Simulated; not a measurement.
# BaFeO₃: spin-wave dispersion

BaFeO₃ in the cubic space group Pm3̄m, a = 3.952 Å. Magnons computed with PBEsol with a Hubbard term (U − J = 4.5 eV on Fe, a chosen value on which the result depends), from exchange couplings between the atomic moments.

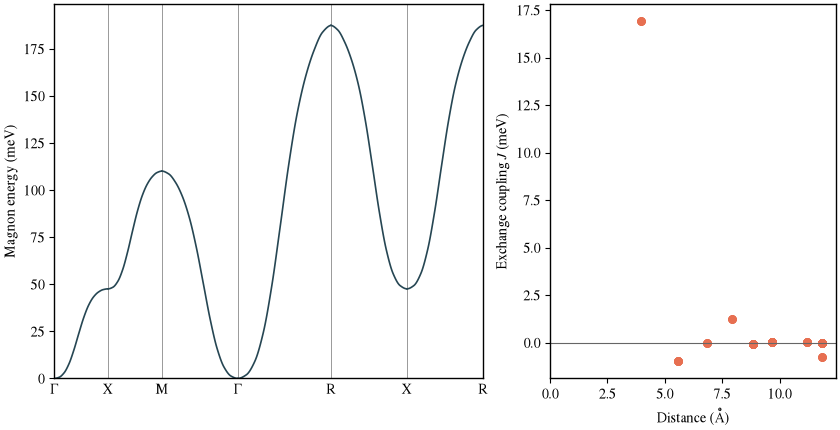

The order computed is ferromagnetic, with moments of 3.55 μB on Fe. Of the magnetic orders that were compared for this material it has the lowest energy; the real crystal may still order differently. The one branch reaches up to 187.5 meV, at R. From Γ towards X the energy starts as the square of the wavevector, as it should in a ferromagnet. The right-hand panel shows the strongest couplings. The largest, 16.9 meV between Fe atoms 3.95 Å apart, favours parallel moments. Energies are minus the sum of J e·e′ over all pairs, each counted twice, with unit vectors e. The energy of a magnon is set by couplings divided by the moment that turns. Here that is 4.1 μB an atom, more than the 3.5 μB inside the region counted as the atom: part of the spin density lies outside it. Spin–orbit coupling, which would open a small gap at Γ, and the damping by electron–hole excitations are left out. In a metal that damping can wash out the upper part of the spectrum.

Run time: 64 s on 4 threads of Arm Neoverse V1, shared host (SCF, exchange couplings and bands, from a saved state, PBEsol+U, spin-polarised, BaFeO3, 5 atoms, k-mesh 8×8×8, cutoff 420 eV). The earlier runs whose files it reads are not counted.
